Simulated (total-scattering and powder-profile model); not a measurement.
# Peak widths in the powder pattern of MnS: size and strain

Browneite (MnS) (space group F4̄3m, No. 216), with a = 5.600 Å. The lines were simulated for Cu Kα₁ and Kα₂ radiation with everything equal but the crystallites: large ones, ones of 50 nm and 5 nm, and ones with a microstrain of 0.4 %. The left panel shows the shape that the simulation gives one line, without its neighbours; the right one shows the widths of all lines. All widths are those of the Kα₁ line alone; the Kα₂ line beside it widens the peak that is measured.

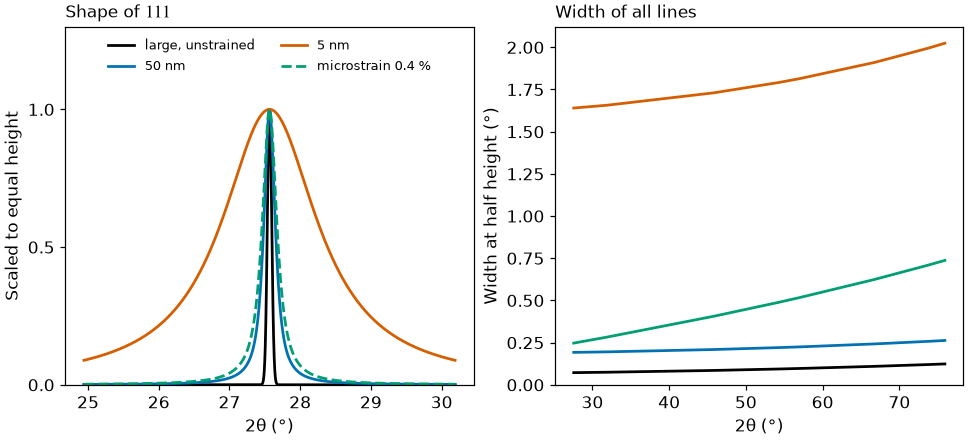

(111) at 27.6° is 0.072° wide for large, unstrained crystallites, which is the instrument's share, and 1.640° for crystallites of 5 nm. Scherrer's formula D = 0.9λ/(β cos θ), with the difference of 1.568° as β, gives 5.2 nm, close to the 5 nm put in. Microstrain, a spread of the lattice constants, broadens lines by 4ε tan θ and so acts most at high angles (0.247° to 0.737° wide over this range at 0.4 %), while the size broadens them by 1/cos θ, nearly evenly at low angles. That difference tells the two apart.
